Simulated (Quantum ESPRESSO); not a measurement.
# Bands of WS₂ along high-symmetry lines

Tungstenite (WS₂) (space group R3m, No. 160), a = 3.158 Å and c = 18.490 Å. The plot shows bands calculated in Quantum ESPRESSO with the PBEsol functional and spin–orbit coupling (a plane-wave cutoff of 844 eV). Dots are the computed points. Zero is the top of the valence band.

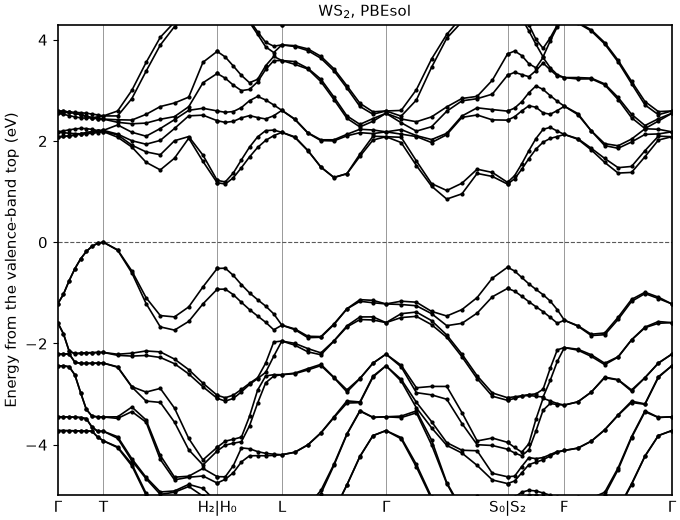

Along this path the valence-band top lies at T and the conduction-band bottom between Γ and S₀ (about 50 % of the way from Γ). That makes an indirect gap of 0.85 eV. Vertical transitions start at 1.64 eV, at S₀. Gaps from PBEsol tend to fall short of measured ones, often by a third or more.

Measured cost of this study's runs, whether or not they are used above (Quantum ESPRESSO's pw.x, PBEsol, spin-orbit, WS2, 3 atoms, cutoff 62 Ry), all on 4 MPI ranks of Arm Neoverse V2, shared host:

| run | k-mesh | wall time |
| --- | --- | --- |
| SCF | 8×8×8 | 3 min |
| bands at fixed density | – | 51 s |

Each time is that of one step. Some steps read the files of earlier runs, which need not all be listed here.

[This study's Quantum ESPRESSO runs used version 7.5.]
